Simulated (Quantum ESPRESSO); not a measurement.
# Cu₃Au: electron bands

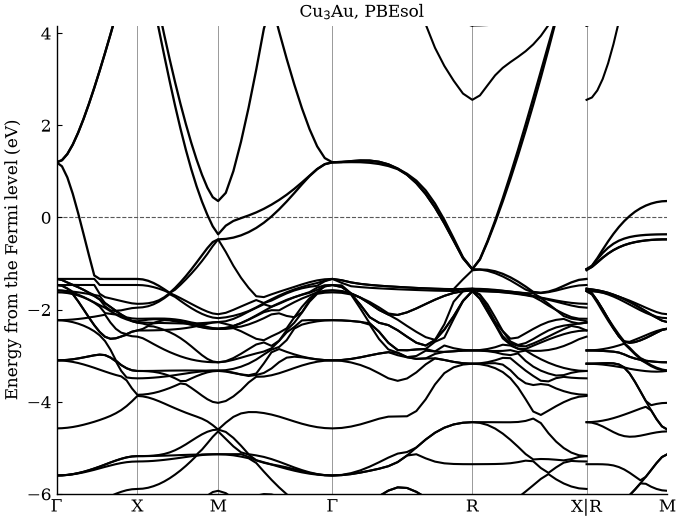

Auricupride (Cu₃Au) in the cubic space group Pm3̄m, a = 3.740 Å. The bands below were calculated in Quantum ESPRESSO with the PBEsol functional (a plane-wave cutoff of 544 eV and 10 × 10 × 10 k-points). Zero is the Fermi level.

There is no gap: three bands pass through the Fermi level on the path. The lowest of them runs from −1.64 eV between X and M (about 40 % of the way from X) to 1.20 eV between Γ and R (about 13 % of the way from Γ). Another, higher up, runs from −1.12 eV at R to 5.80 eV at X. Spin–orbit coupling is left out; with Au in the crystal it would split and shift some of these bands, gaps included.

Measured cost of this study's runs, whether or not they are used above (Quantum ESPRESSO's pw.x, PBEsol, Cu3Au, 4 atoms, cutoff 544.2 eV), all on 4 MPI ranks of Intel Xeon at 2.60GHz (Ice Lake), shared host:

| run | k-mesh | wall time |
| --- | --- | --- |
| SCF | 10×10×10 | 17 s |
| bands at fixed density | – | 21 s |

Each time is that of one step. Some steps read the files of earlier runs, which need not all be listed here.

[This study's Quantum ESPRESSO runs used version 7.5.]
